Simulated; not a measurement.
Si₃F: geometry relaxation (part 1 of 3)

- system: Si₃F (slab, 8 atoms in the cell)
- method: DFT PBEsol, scalar-relativistic, plane waves, PAW, no spin polarisation

The structure derives from an entry of the Crystallography Open Database. The input holds or restrains some coordinates. Forces given for the steps count only the free coordinates. It belongs to a series of runs on one base structure; here: F2 put at a top Si site. Figures and captions count atoms from 1; the log counts them from 0 in places.

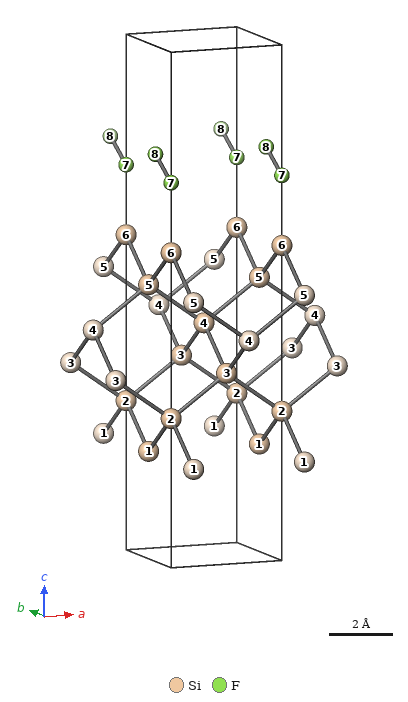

*The starting structure (ball-and-stick view of the cell of the calculation, with the vacuum cut short, seen slightly off an axis; neighbours outside the cell are drawn fainter; atoms are numbered from 1 in the order of the input). An atom can appear more than once, as a periodic image.*

Input file:
```yaml
crystal:
  lattice:
    - [3.8417168286, 0.0, 0.0]
    - [0.0, 3.8417168286, 0.0]
    - [0.0, 0.0, 26.5412600522]
  atoms:
    - { symbol: Si, position: [0.0, 0.5, 0.3202560837] }
    - { symbol: Si, position: [0.0, 0.0, 0.3714311977] }
    - { symbol: Si, position: [0.5, 0.0, 0.4226063118] }
    - { symbol: Si, position: [0.5, 0.5, 0.4734818415] }
    - { symbol: Si, position: [0.0, 0.5, 0.5247408956] }
    - { symbol: Si, position: [0.0, 0.0, 0.5749175077] }
    - { symbol: F, position: [0.0, 0.0, 0.6608214925] }
    - { symbol: F, position: [-0.0145075067, 0.3120232657, 0.6890793823] }
basis:
  ecutwfc: 420
kpoints:
  mp_grid: { grid: [8, 8, 1] }
hamiltonian:
  xc: pbesol
scf:
  occupations: { method: gaussian, width: 0.05 }
output:
  forces: true
  eigenvalues: true
  write_density: true
  write_potential: true
  elf: true
  volumetric_format: npy
relax:
  adjacent_minimum: "off"
  f_tol: 0.03
  max_steps: 70
  constraints: [{ sites: [0, 1, 2] }]
efield:
  axis: 3
  dipole_correction: true
  ramp_width: 0.04
```

Hardware: 2 threads of Intel Xeon (Granite Rapids), 32 GiB of memory available, shared host.

Command:
```bash
dft run input.yaml --threads 2 --pin off --max-ram 5120MiB --backend cpu --events-out ev --progress --plain --runs-dir out
```

What the program printed:
```
Engine: dft, x86_64-unknown-linux-gnu
Pseudopotentials: kind: paw
Pseudopotential: Si, paw, valence charge 4, recommended cutoff 420 eV (normal), Si.paw
Pseudopotential: F, paw, valence charge 7, recommended cutoff 420 eV (normal), F.paw
Functional definition: PBEsol
  exchange = pbesol_x
  correlation = pbesol_c
Crystal: 8 atoms, lattice volume = 391.717 Å³
Basis set: ecut = 420 eV, 7673 PW (Γ), exchange–correlation on 54×54×360 points (8 copies of the dense FFT grid, shifted against one another)
Bands: 27, of which v1, the nominal top of the filled ones, is band 19 counted from 1 (18 counted from 0)
Symmetry: 1 space group operations
Space group: P1 (ITA 1), of the structure as read, at distance tolerance 7.3e-5 Å
k-points: 34 of 64 (time reversal used)
Non-local potential: Si, projectors of the file, l = 0: 2, l = 1: 2, l = 2: 2
Non-local potential: F, projectors of the file, l = 0: 2, l = 1: 2, l = 2: 1
PAW form: soft (Blöchl's): semilocal exchange-correlation on the pseudo side does not see the compensation charge
PAW frozen core: Si, regenerated for the run's functional, and the local potential with it (the file was generated under x = pbe(κ = 0.804, μ = 0.2195149727645171), c = pbe(β = 0.06672455060314922))
PAW frozen core: F, regenerated for the run's functional, and the local potential with it (the file was generated under x = pbe(κ = 0.804, μ = 0.2195149727645171), c = pbe(β = 0.06672455060314922))
PAW one-centre angular grid: Si, 110 points (default); XC on 64 Gauss nodes
PAW one-centre angular grid: F, 110 points (default); XC on 64 Gauss nodes
Initial density: superposition of atomic densities (neutral atoms: chi_scale 0, normalization atom), corrected by the library's trained network
Initial wavefunctions: pseudopotential atomic-orbital guess
Functional: x = pbesol(κ = 0.804, μ = 0.12345679012345678), c = pbesol(β = 0.046)
SCF iter   1: F=—  HF=-5320.423776 eV  |F-HF|=—  |Δ(HF+E_count)|=         —  Δρ=9.67e-3  dr2=1.77e0  ethr=1.77e-3  p=-0.146 e·Å  D=-6.77e-2 V/Å  ΔV_dip=1.80 eV  dr2_dipole=8.95e-1  V_vac-E_F(+/−)=7.05/5.25 eV  ⟨swp⟩=9.6  Hψ=6089  notcnv=0  defer=7
efield: sawtooth ramp at fractional position 0.9847 (placed from the atoms, in the widest stretch of the axis that holds none; the zero of the levels goes with the place), width 0.0400; the density the first Hamiltonian is built on has a dipole p = -0.146 e·Å; the dipole correction subtracts the counter field D = -6.77e-2 V/Å, which shifts the + side's vacuum level by +1.80 eV against the − side's; the planar-averaged density in the ramp window peaks in size at 9.3e-6 e/Å³
preconditioner: auto → LDOS  [insulator: Δε(μ)=0.070 eV  Ē_g=7.297 eV  σ=0.050 eV  W_gap=0.64  n_scr=42 (ndim 8)  ℏωp=10.9 eV  f_vac=0.536  D(μ)=1.93/eV (n_scr^D=6)  ε∞_Penn≈3.2  β→1.0]
SCF iter   2: F=—  HF=-5320.408109 eV  |F-HF|=—  |Δ(HF+E_count)|=   1.57e-2  Δρ=1.87e-2  dr2=5.52e0  ethr=1.77e-3  p=-0.064 e·Å  D=-2.94e-2 V/Å  ΔV_dip=0.78 eV  dr2_dipole=3.00e0  V_vac-E_F(+/−)=6.45/5.67 eV  ⟨swp⟩=2.4  Hψ=1787  notcnv=0  defer=65  recentre
SCF iter   3: F=—  HF=-5320.354181 eV  |F-HF|=—  |Δ(HF+E_count)|=   5.39e-2  Δρ=5.35e-3  dr2=4.49e-1  ethr=1.77e-3  p=-0.121 e·Å  D=-5.57e-2 V/Å  ΔV_dip=1.48 eV  dr2_dipole=2.09e-1  V_vac-E_F(+/−)=6.85/5.37 eV  ⟨swp⟩=2.0  Hψ=1269  notcnv=0  defer=21
SCF iter   4: F=—  HF=-5320.332708 eV  |F-HF|=—  |Δ(HF+E_count)|=   2.15e-2  Δρ=6.92e-4  dr2=5.16e-3  ethr=1.18e-3  p=-0.098 e·Å  D=-4.51e-2 V/Å  ΔV_dip=1.20 eV  dr2_dipole=1.61e-3  V_vac-E_F(+/−)=6.65/5.45 eV  ⟨swp⟩=1.2  Hψ=910  notcnv=0  defer=18
SCF iter   5: F=—  HF=-5320.334040 eV  |F-HF|=—  |Δ(HF+E_count)|=   1.33e-3  Δρ=6.50e-4  dr2=5.38e-3  ethr=1.36e-5  p=-0.095 e·Å  D=-4.37e-2 V/Å  ΔV_dip=1.16 eV  dr2_dipole=2.73e-3  V_vac-E_F(+/−)=6.61/5.45 eV  ⟨swp⟩=2.4  Hψ=1577  notcnv=0  defer=77
SCF iter   6: F=—  HF=-5320.334007 eV  |F-HF|=—  |Δ(HF+E_count)|=   3.33e-5  Δρ=1.10e-4  dr2=1.11e-4  ethr=1.36e-5  p=-0.096 e·Å  D=-4.45e-2 V/Å  ΔV_dip=1.18 eV  dr2_dipole=4.87e-5  V_vac-E_F(+/−)=6.62/5.44 eV  ⟨swp⟩=1.0  Hψ=841  notcnv=0  defer=77
SCF iter   7: F=-5320.334063 eV  HF=-5320.334062 eV  |F-HF|=8.50e-7  |Δ(HF+E_count)|=   5.57e-5  Δρ=2.13e-5  dr2=1.64e-6  ethr=5.92e-8  p=-0.096 e·Å  D=-4.45e-2 V/Å  ΔV_dip=1.18 eV  dr2_dipole=1.36e-7  V_vac-E_F(+/−)=6.63/5.44 eV  ⟨swp⟩=18.6  Hψ=9692  notcnv=0
SCF 1 converged in 7 iterations: F = -5320.334063 eV  dr2 = 1.64e-6
  greatest PAW one-centre occupation: 0.942 electrons in one spin orbital (limit 2), on the F atom at site 6 (counted from 0), in its partial waves of l = 0
relax step   1: F+E_penalty+E_count = -5320.33406319 eV  Δ(F+E_penalty+E_count) = +0.000e0 eV  max|allowed force component| = 3.415e0 eV/Å  Δτ_max = 0.0000 Å  (7 SCF iters, dr2 threshold 2.25e-5 eV, accepted)
Initial density: handed on by an earlier stage of this run
Initial wavefunctions: those handed on with the density
SCF iter   1: F=—  HF=-5321.317245 eV  |F-HF|=—  |Δ(HF+E_count)|=         —  Δρ=4.33e-2  dr2=2.04e1  ethr=3.10e-3  p=-0.096 e·Å  D=-4.45e-2 V/Å  ΔV_dip=1.18 eV  dr2_dipole=1.03e1  V_vac-E_F(+/−)=6.91/5.72 eV  ⟨swp⟩=4.0  Hψ=2668  notcnv=0  defer=77
efield: sawtooth ramp at fractional position 0.9847 (handed on by an earlier solve), width 0.0400; the density the first Hamiltonian is built on has a dipole p = -0.096 e·Å; the dipole correction subtracts the counter field D = -4.45e-2 V/Å, which shifts the + side's vacuum level by +1.18 eV against the − side's; the planar-averaged density in the ramp window peaks in size at 7.1e-7 e/Å³
preconditioner: auto → LDOS  [metal: Δε(μ)=0.012 eV  Ē_g=7.349 eV  σ=0.050 eV  W_gap=0.13  n_scr=42 (ndim 8)  ℏωp=10.9 eV  f_vac=0.533  D(μ)=6.95/eV (n_scr^D=42)  β→1.0]
SCF iter   2: F=—  HF=-5320.541636 eV  |F-HF|=—  |Δ(HF+E_count)|=   7.76e-1  Δρ=1.71e-2  dr2=5.51e-1  ethr=3.10e-3  p=-0.224 e·Å  D=-1.03e-1 V/Å  ΔV_dip=2.74 eV  dr2_dipole=2.57e-7  V_vac-E_F(+/−)=8.22/5.47 eV  ⟨swp⟩=2.1  Hψ=1986  notcnv=0  defer=79
SCF iter   3: F=—  HF=-5320.805275 eV  |F-HF|=—  |Δ(HF+E_count)|=   2.64e-1  Δρ=6.80e-3  dr2=1.53e-1  ethr=1.45e-3  p=-0.221 e·Å  D=-1.02e-1 V/Å  ΔV_dip=2.71 eV  dr2_dipole=3.40e-2  V_vac-E_F(+/−)=8.18/5.47 eV  ⟨swp⟩=2.1  Hψ=1791  notcnv=0  defer=77
SCF iter   4: F=—  HF=-5320.799482 eV  |F-HF|=—  |Δ(HF+E_count)|=   5.79e-3  Δρ=1.47e-3  dr2=2.37e-2  ethr=4.01e-4  p=-0.220 e·Å  D=-1.01e-1 V/Å  ΔV_dip=2.69 eV  dr2_dipole=9.39e-3  V_vac-E_F(+/−)=8.17/5.48 eV  ⟨swp⟩=2.0  Hψ=1575  notcnv=0  defer=77
SCF iter   5: F=—  HF=-5320.801360 eV  |F-HF|=—  |Δ(HF+E_count)|=   1.88e-3  Δρ=5.21e-4  dr2=1.43e-3  ethr=6.24e-5  p=-0.222 e·Å  D=-1.03e-1 V/Å  ΔV_dip=2.72 eV  dr2_dipole=1.81e-4  V_vac-E_F(+/−)=8.18/5.46 eV  ⟨swp⟩=1.1  Hψ=1121  notcnv=0  defer=77
SCF iter   6: F=—  HF=-5320.801486 eV  |F-HF|=—  |Δ(HF+E_count)|=   1.26e-4  Δρ=2.46e-4  dr2=2.43e-4  ethr=3.78e-6  p=-0.222 e·Å  D=-1.03e-1 V/Å  ΔV_dip=2.73 eV  dr2_dipole=7.53e-7  V_vac-E_F(+/−)=8.18/5.45 eV  ⟨swp⟩=2.0  Hψ=1087  notcnv=0  defer=77
SCF iter   7: F=—  HF=-5320.801645 eV  |F-HF|=—  |Δ(HF+E_count)|=   1.59e-4  Δρ=1.18e-4  dr2=5.54e-5  ethr=6.40e-7  p=-0.222 e·Å  D=-1.03e-1 V/Å  ΔV_dip=2.73 eV  dr2_dipole=1.63e-5  V_vac-E_F(+/−)=8.18/5.45 eV  ⟨swp⟩=1.8  Hψ=1086  notcnv=0  defer=77
SCF iter   8: F=-5320.801740 eV  HF=-5320.801721 eV  |F-HF|=1.93e-5  |Δ(HF+E_count)|=   7.58e-5  Δρ=4.80e-5  dr2=1.08e-5  ethr=1.46e-7  p=-0.222 e·Å  D=-1.03e-1 V/Å  ΔV_dip=2.73 eV  dr2_dipole=2.00e-6  V_vac-E_F(+/−)=8.18/5.45 eV  ⟨swp⟩=22.9  Hψ=10333  notcnv=0
SCF 2 converged in 8 iterations: F = -5320.801740 eV  dr2 = 1.08e-5
  Residual-converged pass: ⟨swp⟩=1.0  Hψ=1054  notcnv=0  max |occ|·‖R‖ = 7.1e-9 eV (tolerance 1.0e-8 eV)  dr2=1.08e-5  dr2_onsite=2.41e-7  max |Δocc| = 4.8e-10
relax step   2: F+E_penalty+E_count = -5320.80174029 eV  Δ(F+E_penalty+E_count) = -4.677e-1 eV  max|allowed force component| = 2.722e0 eV/Å  Δτ_max = 0.1948 Å  (8 SCF iters, dr2 threshold 1.00e-4 eV, accepted)
[... from here on the SCF iterations and repeated set-up lines of each step are left out, up to the last step ...]
SCF 3 converged in 8 iterations: F = -5321.335399 eV  dr2 = 1.22e-5
relax step   3: F+E_penalty+E_count = -5321.33539936 eV  Δ(F+E_penalty+E_count) = -5.337e-1 eV  max|allowed force component| = 3.290e0 eV/Å  Δτ_max = 0.1900 Å  (8 SCF iters, dr2 threshold 1.00e-4 eV, accepted)
SCF 4 converged in 15 iterations: F = -5322.230702 eV  dr2 = 4.55e-6
relax step   4: F+E_penalty+E_count = -5322.23070218 eV  Δ(F+E_penalty+E_count) = -8.953e-1 eV  max|allowed force component| = 3.942e0 eV/Å  Δτ_max = 0.1949 Å  (15 SCF iters, dr2 threshold 1.00e-4 eV, accepted)
SCF 5 converged in 16 iterations: F = -5322.688609 eV  dr2 = 2.57e-5
relax step   5: F+E_penalty+E_count = -5322.68860880 eV  Δ(F+E_penalty+E_count) = -4.579e-1 eV  max|allowed force component| = 5.261e0 eV/Å  Δτ_max = 0.1949 Å  (16 SCF iters, dr2 threshold 1.00e-4 eV, accepted)
SCF 6 converged in 17 iterations: F = -5323.135754 eV  dr2 = 5.09e-6
relax step   6: F+E_penalty+E_count = -5323.13575432 eV  Δ(F+E_penalty+E_count) = -4.471e-1 eV  max|allowed force component| = 4.195e-1 eV/Å  Δτ_max = 0.1944 Å  (17 SCF iters, dr2 threshold 1.00e-4 eV, accepted)
SCF 7 converged in 14 iterations: F = -5323.223218 eV  dr2 = 4.82e-6
relax step   7: F+E_penalty+E_count = -5323.22321760 eV  Δ(F+E_penalty+E_count) = -8.746e-2 eV  max|allowed force component| = 2.418e-1 eV/Å  Δτ_max = 0.2000 Å  (14 SCF iters, dr2 threshold 1.10e-5 eV, accepted)
SCF 8 converged in 13 iterations: F = -5323.276726 eV  dr2 = 1.18e-6
relax step   8: F+E_penalty+E_count = -5323.27672598 eV  Δ(F+E_penalty+E_count) = -5.351e-2 eV  max|allowed force component| = 3.154e-1 eV/Å  Δτ_max = 0.1959 Å  (13 SCF iters, dr2 threshold 3.66e-6 eV, accepted)
SCF 9 converged in 15 iterations: F = -5323.309210 eV  dr2 = 1.28e-5
relax step   9: F+E_penalty+E_count = -5323.30920966 eV  Δ(F+E_penalty+E_count) = -3.248e-2 eV  max|allowed force component| = 1.442e-1 eV/Å  Δτ_max = 0.1951 Å  (15 SCF iters, dr2 threshold 3.31e-5 eV, accepted)
SCF 10 converged in 17 iterations: F = -5323.335398 eV  dr2 = 2.54e-6
relax step  10: F+E_penalty+E_count = -5323.33539797 eV  Δ(F+E_penalty+E_count) = -2.619e-2 eV  max|allowed force component| = 5.142e-1 eV/Å  Δτ_max = 0.1951 Å  (17 SCF iters, dr2 threshold 4.35e-6 eV, accepted)
SCF 11 converged in 17 iterations: F = -5323.382901 eV  dr2 = 1.01e-5
relax step  11: F+E_penalty+E_count = -5323.38290143 eV  Δ(F+E_penalty+E_count) = -4.750e-2 eV  max|allowed force component| = 4.033e-1 eV/Å  Δτ_max = 0.1952 Å  (17 SCF iters, dr2 threshold 5.53e-5 eV, accepted)
SCF 12 converged in 16 iterations: F = -5323.477412 eV  dr2 = 8.56e-6
relax step  12: F+E_penalty+E_count = -5323.47741197 eV  Δ(F+E_penalty+E_count) = -9.451e-2 eV  max|allowed force component| = 5.683e-1 eV/Å  Δτ_max = 0.1959 Å  (16 SCF iters, dr2 threshold 1.00e-4 eV, accepted)
SCF 13 converged in 13 iterations: F = -5323.647647 eV  dr2 = 4.36e-6
relax step  13: F+E_penalty+E_count = -5323.64764679 eV  Δ(F+E_penalty+E_count) = -1.702e-1 eV  max|allowed force component| = 7.637e-1 eV/Å  Δτ_max = 0.1961 Å  (13 SCF iters, dr2 threshold 1.00e-4 eV, accepted)
SCF 14 converged in 11 iterations: F = -5323.927400 eV  dr2 = 6.65e-5
relax step  14: F+E_penalty+E_count = -5323.92739996 eV  Δ(F+E_penalty+E_count) = -2.798e-1 eV  max|allowed force component| = 1.091e0 eV/Å  Δτ_max = 0.1953 Å  (11 SCF iters, dr2 threshold 1.00e-4 eV, accepted)
SCF 15 converged in 10 iterations: F = -5324.390518 eV  dr2 = 5.94e-5
relax step  15: F+E_penalty+E_count = -5324.39051820 eV  Δ(F+E_penalty+E_count) = -4.631e-1 eV  max|allowed force component| = 1.689e0 eV/Å  Δτ_max = 0.1950 Å  (10 SCF iters, dr2 threshold 1.00e-4 eV, accepted)
SCF 16 converged in 17 iterations: F = -5325.112705 eV  dr2 = 1.12e-5
relax step  16: F+E_penalty+E_count = -5325.11270451 eV  Δ(F+E_penalty+E_count) = -7.222e-1 eV  max|allowed force component| = 2.348e0 eV/Å  Δτ_max = 0.1939 Å  (17 SCF iters, dr2 threshold 1.00e-4 eV, accepted)
SCF 17 converged in 6 iterations: F = -5325.985074 eV  dr2 = 8.97e-6
relax step  17: F+E_penalty+E_count = -5325.98507362 eV  Δ(F+E_penalty+E_count) = -8.724e-1 eV  max|allowed force component| = 2.409e0 eV/Å  Δτ_max = 0.1973 Å  (6 SCF iters, dr2 threshold 1.00e-4 eV, accepted)
SCF 18 converged in 6 iterations: F = -5326.641824 eV  dr2 = 5.26e-6
relax step  18: F+E_penalty+E_count = -5326.64182449 eV  Δ(F+E_penalty+E_count) = -6.568e-1 eV  max|allowed force component| = 1.428e0 eV/Å  Δτ_max = 0.1950 Å  (6 SCF iters, dr2 threshold 1.00e-4 eV, accepted)
SCF 19 converged in 6 iterations: F = -5326.930284 eV  dr2 = 1.90e-5
relax step  19: F+E_penalty+E_count = -5326.93028392 eV  Δ(F+E_penalty+E_count) = -2.885e-1 eV  max|allowed force component| = 1.163e0 eV/Å  Δτ_max = 0.1946 Å  (6 SCF iters, dr2 threshold 1.00e-4 eV, accepted)
SCF 20 converged in 6 iterations: F = -5327.371500 eV  dr2 = 8.91e-6
relax step  20: F+E_penalty+E_count = -5327.37149957 eV  Δ(F+E_penalty+E_count) = -4.412e-1 eV  max|allowed force component| = 2.182e0 eV/Å  Δτ_max = 0.1997 Å  (6 SCF iters, dr2 threshold 1.00e-4 eV, accepted)
SCF 21 converged in 6 iterations: F = -5328.008080 eV  dr2 = 1.40e-6
relax step  21: F+E_penalty+E_count = -5328.00807970 eV  Δ(F+E_penalty+E_count) = -6.366e-1 eV  max|allowed force component| = 1.696e0 eV/Å  Δτ_max = 0.1945 Å  (6 SCF iters, dr2 threshold 1.00e-4 eV, accepted)
SCF 22 converged in 5 iterations: F = -5328.386928 eV  dr2 = 1.67e-5
relax step  22: F+E_penalty+E_count = -5328.38692848 eV  Δ(F+E_penalty+E_count) = -3.788e-1 eV  max|allowed force component| = 7.745e-1 eV/Å  Δτ_max = 0.1966 Å  (5 SCF iters, dr2 threshold 1.00e-4 eV, accepted)
SCF 23 converged in 5 iterations: F = -5328.533732 eV  dr2 = 1.80e-5
relax step  23: F+E_penalty+E_count = -5328.53373162 eV  Δ(F+E_penalty+E_count) = -1.468e-1 eV  max|allowed force component| = 1.583e0 eV/Å  Δτ_max = 0.1948 Å  (5 SCF iters, dr2 threshold 1.00e-4 eV, accepted)
SCF 24 converged in 5 iterations: F = -5328.668271 eV  dr2 = 5.82e-6
relax step  24: F+E_penalty+E_count = -5328.66827089 eV  Δ(F+E_penalty+E_count) = -1.345e-1 eV  max|allowed force component| = 1.168e0 eV/Å  Δτ_max = 0.2000 Å  (5 SCF iters, dr2 threshold 1.00e-4 eV, accepted)
SCF 25 converged in 5 iterations: F = -5328.772481 eV  dr2 = 7.50e-6
relax step  25: F+E_penalty+E_count = -5328.77248076 eV  Δ(F+E_penalty+E_count) = -1.042e-1 eV  max|allowed force component| = 3.476e-1 eV/Å  Δτ_max = 0.1909 Å  (5 SCF iters, dr2 threshold 1.00e-4 eV, accepted)
SCF 26 converged in 6 iterations: F = -5328.859893 eV  dr2 = 3.52e-6
relax step  26: F+E_penalty+E_count = -5328.85989344 eV  Δ(F+E_penalty+E_count) = -8.741e-2 eV  max|allowed force component| = 2.885e-1 eV/Å  Δτ_max = 0.1953 Å  (6 SCF iters, dr2 threshold 1.07e-5 eV, accepted)
SCF 27 converged in 6 iterations: F = -5328.951578 eV  dr2 = 3.91e-6
relax step  27: F+E_penalty+E_count = -5328.95157787 eV  Δ(F+E_penalty+E_count) = -9.168e-2 eV  max|allowed force component| = 3.473e-1 eV/Å  Δτ_max = 0.1978 Å  (6 SCF iters, dr2 threshold 7.37e-6 eV, accepted)
SCF 28 converged in 5 iterations: F = -5329.040803 eV  dr2 = 3.55e-6
relax step  28: F+E_penalty+E_count = -5329.04080253 eV  Δ(F+E_penalty+E_count) = -8.922e-2 eV  max|allowed force component| = 3.002e-1 eV/Å  Δτ_max = 0.1981 Å  (5 SCF iters, dr2 threshold 8.31e-5 eV, accepted)
SCF 29 converged in 5 iterations: F = -5329.120116 eV  dr2 = 7.81e-6
relax step  29: F+E_penalty+E_count = -5329.12011582 eV  Δ(F+E_penalty+E_count) = -7.931e-2 eV  max|allowed force component| = 1.817e-1 eV/Å  Δτ_max = 0.2000 Å  (5 SCF iters, dr2 threshold 6.73e-5 eV, accepted)
SCF 30 converged in 5 iterations: F = -5329.159136 eV  dr2 = 4.38e-6
relax step  30: F+E_penalty+E_count = -5329.15913623 eV  Δ(F+E_penalty+E_count) = -3.902e-2 eV  max|allowed force component| = 7.060e-2 eV/Å  Δτ_max = 0.2000 Å  (5 SCF iters, dr2 threshold 1.21e-5 eV, accepted)
SCF 31 converged in 8 iterations: F = -5329.162792 eV  dr2 = 6.21e-9
relax step  31: F+E_penalty+E_count = -5329.16279200 eV  Δ(F+E_penalty+E_count) = -3.656e-3 eV  max|allowed force component| = 2.137e-1 eV/Å  Δτ_max = 0.1965 Å  (8 SCF iters, accepted)
SCF 32 converged in 5 iterations: F = -5329.166406 eV  dr2 = 2.40e-7
relax step  32: F+E_penalty+E_count = -5329.16640561 eV  Δ(F+E_penalty+E_count) = -3.614e-3 eV  max|allowed force component| = 4.425e-3 eV/Å  Δτ_max = 0.0485 Å  (5 SCF iters, dr2 threshold 6.89e-6 eV, accepted)
iter 1 solved again at ethr=6.13e-10 eV; its pass at ethr=3.10e-3 eV (dr2=2.33e-7 eV) is discarded
SCF iter   1: F=—  HF=-5329.166334 eV  |F-HF|=—  |Δ(HF+E_count)|=         —  Δρ=9.36e-6  dr2=2.35e-7  ethr=6.13e-10  p=-0.071 e·Å  D=-3.28e-2 V/Å  ΔV_dip=0.87 eV  dr2_dipole=3.69e-10  V_vac-E_F(+/−)=6.38/5.51 eV  ⟨swp⟩=1.2  Hψ=2659  notcnv=0
efield: sawtooth ramp at fractional position 0.9847 (handed on by an earlier solve), width 0.0400; the density the first Hamiltonian is built on has a dipole p = -0.071 e·Å; the dipole correction subtracts the counter field D = -3.28e-2 V/Å, which shifts the + side's vacuum level by +0.87 eV against the − side's; the planar-averaged density in the ramp window peaks in size at 7.2e-7 e/Å³
preconditioner: auto → LDOS  [insulator: Δε(μ)=0.051 eV  Ē_g=8.592 eV  σ=0.050 eV  W_gap=0.53  n_scr=42 (ndim 8)  ℏωp=10.9 eV  f_vac=0.586  D(μ)=2.51/eV (n_scr^D=8)  ε∞_Penn≈2.6  β→1.0]
SCF iter   2: F=—  HF=-5329.166406 eV  |F-HF|=—  |Δ(HF+E_count)|=   7.18e-5  Δρ=6.75e-6  dr2=2.17e-7  ethr=6.13e-10  p=-0.071 e·Å  D=-3.28e-2 V/Å  ΔV_dip=0.87 eV  dr2_dipole=5.36e-9  V_vac-E_F(+/−)=6.38/5.51 eV  ⟨swp⟩=2.6  Hψ=1687  notcnv=0
SCF iter   3: F=-5329.166406 eV  HF=-5329.166406 eV  |F-HF|=2.67e-8  |Δ(HF+E_count)|=   4.89e-8  Δρ=2.09e-6  dr2=9.09e-9  ethr=2.63e-10  p=-0.071 e·Å  D=-3.28e-2 V/Å  ΔV_dip=0.87 eV  dr2_dipole=2.78e-10  V_vac-E_F(+/−)=6.38/5.51 eV  ⟨swp⟩=9.1  Hψ=7159  notcnv=0
SCF 33 converged in 3 iterations: F = -5329.166406 eV  dr2 = 9.09e-9
relax step  33: F+E_penalty+E_count = -5329.16640570 eV  Δ(F+E_penalty+E_count) = -8.684e-8 eV  max|allowed force component| = 4.399e-3 eV/Å  Δτ_max = 0.0000 Å  (3 SCF iters, accepted)
```

The PBEsol relaxation behind this (8 atoms in its input) needed 6.6 min of wall time on 2 threads of Intel Xeon 6975P-C (Granite Rapids). The machine was shared, and the program was a development build.
